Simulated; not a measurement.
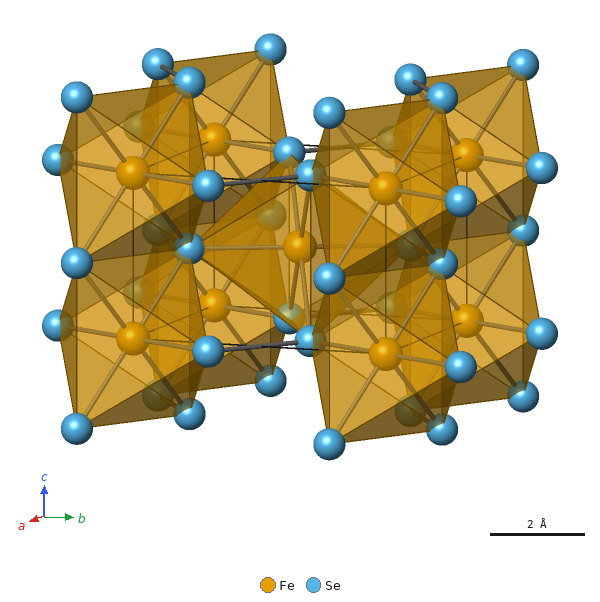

**Figure 1.** The starting structure (polyhedral view of the cell of the calculation, seen slightly off an axis; polyhedra are completed across the faces of the cell).

**Geometry relaxation, with input and output: FeSe2**

System: FeSe2 (6 atoms in the cell).
Method: DFT PBE, scalar-relativistic, plane waves, PAW, no spin polarisation.

The structure derives from an entry of the Crystallography Open Database.

## Input
```yaml
crystal:
  lattice:
    - [4.8002, 0.0, 0.0]
    - [0.0, 5.7823, 0.0]
    - [0.0, 0.0, 3.5834]
  atoms:
    - { symbol: Fe, position: [0.0, 0.0, 0.0] }
    - { symbol: Fe, position: [0.5, 0.5, 0.5] }
    - { symbol: Se, position: [0.2182631244, 0.3674124304, 0.0] }
    - { symbol: Se, position: [0.7817368756, 0.6325875696, 0.0] }
    - { symbol: Se, position: [0.7182631244, 0.1325875696, 0.5] }
    - { symbol: Se, position: [0.2817368756, 0.8674124304, 0.5] }
basis:
  ecutwfc: 420
  ecutrho_ratio: 4
kpoints:
  mp_grid: { grid: [6, 6, 8] }
hamiltonian:
  xc: pbe
scf:
  occupations: { method: gaussian, width: 0.05 }
output:
  forces: true
  stress: true
  eigenvalues: true
  populations: true
  efg: { contact_densities: true, quadrupole_moments_barn: { Fe: 0.16 } }
relax:
  f_tol: 0.01
  max_steps: 40
```

Command:
```bash
dft run input.yaml --threads 2 --pin off --max-ram 5120MiB --backend cpu --events-out ev --progress --plain --runs-dir out
```

## What the program printed
```
Warning: output.stress: scf.convergence.dr2_threshold = 1e-7 eV (the SCF's general default) is looser than the 6e-10 eV advised for a printed stress (1e-10 eV for each atom of the cell: 6). What an SCF threshold leaves in a stress goes as its square root, and in the free energy as the threshold itself, and one threshold admits the most on a small cell: of the crystals measured, under no hybrid functional and no lock of the moments, on runs that ended without the residual-converged pass, on stresses that held no estimate of that error, the worst erred by over 100 MPa in a component at 1e-7 eV an atom and by under 5 at 1e-10. Every solve of this run answers to scf.convergence.dr2_threshold, and the tensor of one is reported: a single SCF on the reported geometry and on this run's grids (its basis.xc_grid and basis.ecutrho_ratio typed), with scf.convergence.dr2_threshold at 6e-10 eV or tighter, prints it and tightens no other solve. Else set scf.convergence.dr2_threshold to 6e-10 eV or tighter. The threshold is an SCF's pass mark: one that does not reach it within its budget of iterations ends unconverged, or closes short of it on a stop that the run arms, and scf.convergence.dr2_threshold's page says what that costs each kind of run
Engine: dft, aarch64-unknown-linux-gnu
Pseudopotentials: kind: paw
Pseudopotential: Fe, paw, valence charge 16, recommended cutoff 420 eV (normal), Fe.paw
Pseudopotential: Se, paw, valence charge 16, recommended cutoff 420 eV (normal), Se.paw
Functional definition: PBE
  parameter kappa = 0.804
  parameter beta = 0.06672455060314922
  exchange = pbe_x(kappa = kappa, mu = beta*pi^2/3)
  correlation = pbe_c(beta = beta)
Crystal: 6 atoms, lattice volume = 99.462 Å³
Basis set: ecut = 420 eV, 1925 PW (Γ), exchange–correlation on 72×80×48 points (8 copies of the dense FFT grid, shifted against one another)
Bands: 58, of which v1, the nominal top of the filled ones, is band 48 counted from 1 (47 counted from 0)
Symmetry: 8 space group operations
Space group: Pnnm (ITA 58), of the structure as read, at distance tolerance 4.6e-5 Å
k-points: 80 of 288
Non-local potential: Fe, projectors of the file, l = 0: 3, l = 1: 2, l = 2: 3, l = 3: 1
Non-local potential: Se, projectors of the file, l = 0: 2, l = 1: 2, l = 2: 3, l = 3: 1
PAW form: soft (Blöchl's): semilocal exchange-correlation on the pseudo side does not see the compensation charge
PAW one-centre angular grid: Fe, 590 points (default); XC on 64 Gauss nodes
PAW one-centre angular grid: Se, 590 points (default); XC on 64 Gauss nodes
Initial density: superposition of atomic densities (neutral atoms: chi_scale 0, normalization atom), corrected by the library's trained network
Initial wavefunctions: pseudopotential atomic-orbital guess
Functional: x = pbe(κ = 0.804, μ = 0.2195149727645171), c = pbe(β = 0.06672455060314922)
SCF iter   1: F=—  HF=-30839.429708 eV  |F-HF|=—  |Δ(HF+E_count)|=         —  Δρ=5.95e-3  dr2=9.38e-3  ethr=1.77e-3  ⟨swp⟩=6.0  Hψ=16066  notcnv=0  defer=2
preconditioner: auto → Resta (q_TF=auto, 2.712 Å⁻¹)  ε∞=8.1  [insulator: Δε(μ)=0.375 eV  Ē_g=8.838 eV  σ=0.050 eV  W_gap=1.00  n_scr=34 (ndim 8)  ℏωp=23.5 eV  f_vac=0.011  D(μ)=0.00/eV (n_scr^D=0)  ε∞_Penn≈8.1]
SCF iter   2: F=—  HF=-30839.428915 eV  |F-HF|=—  |Δ(HF+E_count)|=   7.93e-4  Δρ=3.61e-3  dr2=8.43e-3  ethr=9.77e-6  ⟨swp⟩=2.0  Hψ=8431  notcnv=0  defer=55
SCF iter   3: F=—  HF=-30839.431039 eV  |F-HF|=—  |Δ(HF+E_count)|=   2.12e-3  Δρ=5.83e-3  dr2=3.06e-2  ethr=8.78e-6  ⟨swp⟩=2.0  Hψ=8484  notcnv=0  defer=55  recentre
SCF iter   4: F=—  HF=-30839.428315 eV  |F-HF|=—  |Δ(HF+E_count)|=   2.72e-3  Δρ=7.01e-4  dr2=2.10e-4  ethr=8.78e-6  ⟨swp⟩=2.0  Hψ=5671  notcnv=0  defer=55
SCF iter   5: F=—  HF=-30839.428307 eV  |F-HF|=—  |Δ(HF+E_count)|=   7.93e-6  Δρ=1.44e-4  dr2=1.77e-5  ethr=2.19e-7  ⟨swp⟩=2.0  Hψ=5711  notcnv=0  defer=55
SCF iter   6: F=-30839.428309 eV  HF=-30839.428309 eV  |F-HF|=1.59e-7  |Δ(HF+E_count)|=   2.18e-6  Δρ=4.96e-5  dr2=1.79e-6  ethr=2.60e-9  ⟨swp⟩=7.5  Hψ=21958  notcnv=0
SCF 1 converged in 6 iterations: F = -30839.428309 eV  dr2 = 1.79e-6
  greatest PAW one-centre occupation: 1.000 electrons in one spin orbital (limit 2), on the Fe atom at site 1 (counted from 0), in its partial waves of l = 0
relax step   1: F+E_penalty+E_count = -30839.42830925 eV  Δ(F+E_penalty+E_count) = +0.000e0 eV  max|allowed force component| = 2.539e-2 eV/Å  Δτ_max = 0.0000 Å  (6 SCF iters, dr2 threshold 2.50e-6 eV, accepted)
Initial density: handed on by an earlier stage of this run
Initial wavefunctions: those handed on with the density
iter 1 solved again at ethr=2.95e-8 eV; its pass at ethr=3.10e-3 eV (dr2=2.83e-5 eV) is discarded
SCF iter   1: F=—  HF=-30839.428455 eV  |F-HF|=—  |Δ(HF+E_count)|=         —  Δρ=1.98e-4  dr2=2.80e-5  ethr=2.95e-8  ⟨swp⟩=2.0  Hψ=12134  notcnv=0  defer=316
preconditioner: auto → Resta (q_TF=auto, 2.712 Å⁻¹)  ε∞=8.1  [insulator: Δε(μ)=0.350 eV  Ē_g=8.837 eV  σ=0.050 eV  W_gap=1.00  n_scr=34 (ndim 8)  ℏωp=23.5 eV  f_vac=0.010  D(μ)=0.00/eV (n_scr^D=0)  ε∞_Penn≈8.1]
SCF iter   2: F=—  HF=-30839.428417 eV  |F-HF|=—  |Δ(HF+E_count)|=   3.79e-5  Δρ=2.46e-4  dr2=5.15e-5  ethr=2.91e-8  ⟨swp⟩=2.0  Hψ=5293  notcnv=0  defer=316
SCF iter   3: F=—  HF=-30839.428414 eV  |F-HF|=—  |Δ(HF+E_count)|=   3.38e-6  Δρ=1.34e-4  dr2=1.66e-5  ethr=2.91e-8  ⟨swp⟩=2.0  Hψ=5211  notcnv=0  defer=316
SCF iter   4: F=—  HF=-30839.428413 eV  |F-HF|=—  |Δ(HF+E_count)|=   1.27e-6  Δρ=4.53e-5  dr2=1.80e-6  ethr=1.73e-8  ⟨swp⟩=1.2  Hψ=4344  notcnv=0  defer=316
SCF iter   5: F=-30839.428413 eV  HF=-30839.428413 eV  |F-HF|=2.37e-8  |Δ(HF+E_count)|=   6.41e-8  Δρ=9.11e-6  dr2=8.18e-8  ethr=1.04e-10  ⟨swp⟩=7.6  Hψ=21235  notcnv=0
SCF 2 converged in 5 iterations: F = -30839.428413 eV  dr2 = 8.18e-8
relax step   2: F+E_penalty+E_count = -30839.42841273 eV  Δ(F+E_penalty+E_count) = -1.035e-4 eV  max|allowed force component| = 7.021e-3 eV/Å  Δτ_max = 0.0015 Å  (5 SCF iters, accepted)
```

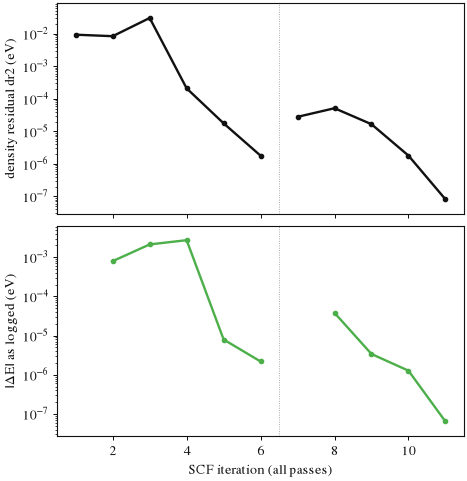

**Figure 2.** Convergence of the self-consistent field: density residual dr2 and size of the energy change against the SCF iteration. The dotted lines part the SCF passes of the relaxation: geometry steps, rejected trials and re-solves on a re-selected basis. The passes take 6 and 5 iterations.

```
SCF converged after 5 iterations
Free energy (F): -30839.428413 eV
Harris-Foulkes:  -30839.428413 eV  (|F-HF|=2.37e-8)
Internal energy: -30839.428413 eV  (E = F + TS)
E sigma→0 (E₀):  -30839.428413 eV
Fermi energy:    13.762662 eV
--- Per-component energies (eV) ---
  E_band       = -1812.618297
  E_kinetic    = 1186.431845
  E_local      = -13383.540667  (includes V_loc(G=0)·N_el)
  E_nonlocal   = -1945.327853
  E_hartree    = 6378.490521
  E_xc         = -655.941467
  E_vxc        = -701.392656  (∫ρ·V_xc dr)
  E_paw        = -10379.730359  (= ΣΔE_a)
  E_vpaw       = 274.242764  (= ΣTr[D̂ρ^β])
  E_aug_tail   = -0.000586  (compensation charges beyond the density's cutoff)
  E_ewald      = -12039.809848
  E_smearing   = -0.000000  (= −TS)
  E_closure    = -0.000000  (closes the sum)
  Σ components = -30839.428413   (vs F -30839.428413, Δ=0.00e0)
--- Forces (eV/Å), atoms counted from 1 ---
  atom   1  Fe    -0.00000000     0.00000000     0.00000000
  atom   2  Fe    -0.00000000     0.00000000     0.00000000
  atom   3  Se    -0.00702139    -0.00364860     0.00000000
  atom   4  Se     0.00702139     0.00364860     0.00000000
  atom   5  Se    -0.00702139     0.00364860     0.00000000
  atom   6  Se     0.00702139    -0.00364860     0.00000000
  max |Σ_I F_I| component: 1.73e-18 eV/Å
--- Stress (GPa, compression-positive) ---
        0.471420       0.000000       0.000000
        0.000000      -0.041982       0.000000
        0.000000       0.000000       1.081263
  P = ⅓ Tr σ = 0.5036 GPa (5.036 kbar)
--- PAW observables at the nuclei: V_zz in 10²¹ V/m², potentials from the cell's mean, atoms counted from 1 ---
  atom   1  Fe V_zz =    -3.305392   η = 0.7346   by run symmetry: allowed   C_q = -12.7878 MHz
            electrostatic potential = -3208.447135 V   contact ρ = 100570.065940 e/Å³
  atom   2  Fe V_zz =    -3.305392   η = 0.7346   by run symmetry: allowed   C_q = -12.7878 MHz
            electrostatic potential = -3208.447135 V   contact ρ = 100570.065940 e/Å³
  atom   3  Se V_zz =   +22.877946   η = 0.4004   by run symmetry: allowed
            electrostatic potential = -4714.136825 V   contact ρ = 262885.174738 e/Å³
  atom   4  Se V_zz =   +22.877946   η = 0.4004   by run symmetry: allowed
            electrostatic potential = -4714.136825 V   contact ρ = 262885.174738 e/Å³
  atom   5  Se V_zz =   +22.877946   η = 0.4004   by run symmetry: allowed
            electrostatic potential = -4714.136825 V   contact ρ = 262885.174738 e/Å³
  atom   6  Se V_zz =   +22.877946   η = 0.4004   by run symmetry: allowed
            electrostatic potential = -4714.136825 V   contact ρ = 262885.174738 e/Å³
--- Band table (eV; the first three rows and the last of 80) ---
  k-point 0: bands = ["-72.9869", "-72.9869", "-39.1806", "-39.1800", "-39.0660", "-39.0657", "-39.0219", "-39.0212", "-34.8851", "-34.8841", "-34.8530", "-34.8515", "-34.8490", "-34.8469", "-34.8416", "-34.8403", "-34.8273", "-34.8240", "-34.8180", "-34.8168", "-34.7396", "-34.7392", "-34.7382", "-34.7377", "-34.7364", "-34.7355", "-34.7334", "-34.7334", "-2.5023", "-0.2220", "0.6849", "1.2586", "6.5174", "7.7484", "8.8677", "9.0174", "10.0449", "10.2248", "10.3062", "10.4130", "10.5657", "12.3075", "12.5468", "12.7245", "12.7379", "12.7561", "12.8469", "13.1666", "14.4152", "14.6588", "16.0423", "16.3369", "16.6533", "16.8025", "18.5596", "18.7260", "20.4046", "20.4528"]
  k-point 1: bands = ["-72.9869", "-72.9869", "-39.1805", "-39.1800", "-39.0660", "-39.0657", "-39.0225", "-39.0218", "-34.8850", "-34.8841", "-34.8530", "-34.8516", "-34.8490", "-34.8470", "-34.8415", "-34.8402", "-34.8273", "-34.8243", "-34.8178", "-34.8167", "-34.7393", "-34.7390", "-34.7380", "-34.7376", "-34.7368", "-34.7360", "-34.7333", "-34.7332", "-2.3772", "-0.2180", "0.7439", "1.2790", "6.6765", "7.7694", "8.8703", "8.9252", "9.4637", "10.0981", "10.2394", "10.5933", "10.6449", "11.6395", "12.2957", "12.5550", "12.6389", "12.6820", "13.2804", "13.3626", "14.4931", "14.6951", "15.6510", "16.1186", "16.3091", "16.5404", "19.2080", "19.2571", "19.8633", "21.2946"]
  k-point 2: bands = ["-72.9868", "-72.9868", "-39.1804", "-39.1800", "-39.0660", "-39.0658", "-39.0238", "-39.0233", "-34.8846", "-34.8839", "-34.8529", "-34.8518", "-34.8489", "-34.8474", "-34.8412", "-34.8402", "-34.8272", "-34.8250", "-34.8175", "-34.8167", "-34.7385", "-34.7384", "-34.7378", "-34.7377", "-34.7373", "-34.7371", "-34.7331", "-34.7330", "-2.0211", "-0.2616", "0.9008", "1.3203", "7.1344", "7.6063", "8.6430", "8.9486", "8.9876", "9.7234", "9.7980", "10.4626", "10.6337", "11.0978", "12.0599", "12.2877", "12.5843", "12.7261", "13.3572", "13.4196", "14.6565", "14.7233", "14.7521", "15.7193", "15.8326", "16.1654", "18.9419", "20.3179", "21.0384", "21.1912"]
  k-point 79: bands = ["-72.9867", "-72.9867", "-39.1800", "-39.1800", "-39.0659", "-39.0659", "-39.0255", "-39.0255", "-34.8839", "-34.8839", "-34.8525", "-34.8525", "-34.8494", "-34.8494", "-34.8393", "-34.8393", "-34.8259", "-34.8259", "-34.8176", "-34.8176", "-34.7399", "-34.7399", "-34.7365", "-34.7365", "-34.7360", "-34.7360", "-34.7339", "-34.7339", "-0.3749", "-0.3749", "0.5880", "0.5880", "6.9416", "6.9416", "7.0545", "7.0545", "10.1682", "10.1682", "10.7089", "10.7089", "11.2819", "11.2819", "12.1628", "12.1628", "13.0244", "13.0244", "13.0665", "13.0665", "14.5806", "14.5806", "15.3086", "15.3086", "15.6353", "15.6353", "19.8607", "19.8607", "19.9650", "19.9650"]
--- Relaxed structure (2 steps of the walk, 2 accepted, 0 SCFs on fresh bases) ---
  F+E_penalty+E_count = -30839.42841273 eV   max|allowed force component| = 7.021e-3 eV/Å
  atoms:
    - { symbol: Fe, position: [-7.528868050536119e-21, 0.0, 0.0] }
    - { symbol: Fe, position: [0.5, 0.5, 0.5] }
    - { symbol: Se, position: [0.21794199688750515, 0.3673916463130387, 0.0] }
    - { symbol: Se, position: [0.782058003112495, 0.6326083536869614, 0.0] }
    - { symbol: Se, position: [0.7179419968875052, 0.1326083536869614, 0.5] }
    - { symbol: Se, position: [0.2820580031124949, 0.8673916463130388, 0.5] }
--- Löwdin populations: 6 sites ---
  site symbol       q [e]
     0     Fe     15.7053
     1     Fe     15.7053
     2     Se     16.0166
     3     Se     16.0166
     4     Se     16.0166
     5     Se     16.0166
  spilling = 0.005447 (of n_electrons = 96.000000)
```

## File populations.tsv
```
# site	symbol	l	j	q
# orbitals = lowdin
# n_electrons = 96.000000
# spilling = 0.005447
0	Fe	0_3S	-	1.987251
0	Fe	0_4S	-	0.553573
0	Fe	1_3P	-	5.997418
0	Fe	2_3D	-	7.167096
1	Fe	0_3S	-	1.987251
1	Fe	0_4S	-	0.553573
1	Fe	1_3P	-	5.997418
1	Fe	2_3D	-	7.167096
2	Se	0_4S	-	1.821921
2	Se	1_4P	-	4.194791
2	Se	2_3D	-	9.999899
3	Se	0_4S	-	1.821921
3	Se	1_4P	-	4.194791
3	Se	2_3D	-	9.999899
4	Se	0_4S	-	1.821921
4	Se	1_4P	-	4.194791
4	Se	2_3D	-	9.999899
5	Se	0_4S	-	1.821921
5	Se	1_4P	-	4.194791
5	Se	2_3D	-	9.999899
```

## Trajectory as extended XYZ (Å, eV, eV/Å), 2 frames, from step=1 to step=2
```
6
Lattice="4.8002 0.0000 0.0000 0.0000 5.7823 0.0000 0.0000 0.0000 3.5834" Properties=species:S:1:pos:R:3:forces:R:3 step=1 energy=-30839.42831
Fe    0.0000    0.0000    0.0000    0.0000   0.0000   0.0000
Fe    2.4001    2.8912    1.7917    0.0000   0.0000   0.0000
Se    1.0477    2.1245    0.0000   -0.0254  -0.0082   0.0000
Se    3.7525    3.6578    0.0000    0.0254   0.0082   0.0000
Se    3.4478    0.7667    1.7917   -0.0254   0.0082   0.0000
Se    1.3524    5.0156    1.7917    0.0254  -0.0082   0.0000
6
Lattice="4.8002 0.0000 0.0000 0.0000 5.7823 0.0000 0.0000 0.0000 3.5834" Properties=species:S:1:pos:R:3:forces:R:3 step=2 energy=-30839.42841
Fe    0.0000    0.0000    0.0000    0.0000   0.0000   0.0000
Fe    2.4001    2.8912    1.7917    0.0000   0.0000   0.0000
Se    1.0462    2.1244    0.0000   -0.0070  -0.0036   0.0000
Se    3.7540    3.6579    0.0000    0.0070   0.0036   0.0000
Se    3.4463    0.7668    1.7917   -0.0070   0.0036   0.0000
Se    1.3539    5.0155    1.7917    0.0070  -0.0036   0.0000
```

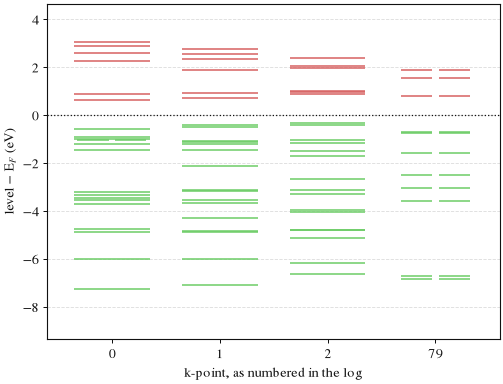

**Figure 3.** Kohn–Sham levels near the Fermi level (dotted) at the few k-points that the log prints; levels within 0.02 eV of each other stand side by side. Among these points the highest filled and lowest empty levels are 1.00 eV apart; the gap on the full mesh, 0.35 eV, has an edge at a point that isn't printed.

## Key numbers

- outcome: converged
- space group (tolerance 0.01 Å): Pnnm (58)
- electrons treated: 96
- free energy: −30839.4284 eV
- Fermi energy: 13.763 eV
- gap on the k-point mesh: 0.35 eV
- pressure: 0.50 GPa
- final volume: 99.46 Å³
- field gradient V_zz (10²¹ V/m²): Fe −3.31, Fe −3.31, Se 22.88, Se 22.88, Se 22.88, Se 22.88
- largest force (length of the vector) at the end: 0.008 eV/Å
- final cell: a = 4.800 Å, b = 5.782 Å, c = 3.583 Å, α = 90.00°, β = 90.00°, γ = 90.00°
- hardware: 2 threads of Arm Neoverse V2, 24 GiB of memory available, shared host
- wall time: 31 s (CPU time 61 s)
- peak memory: 0.66 GiB

The program warns: the SCF threshold is looser than advised for the printed stress.
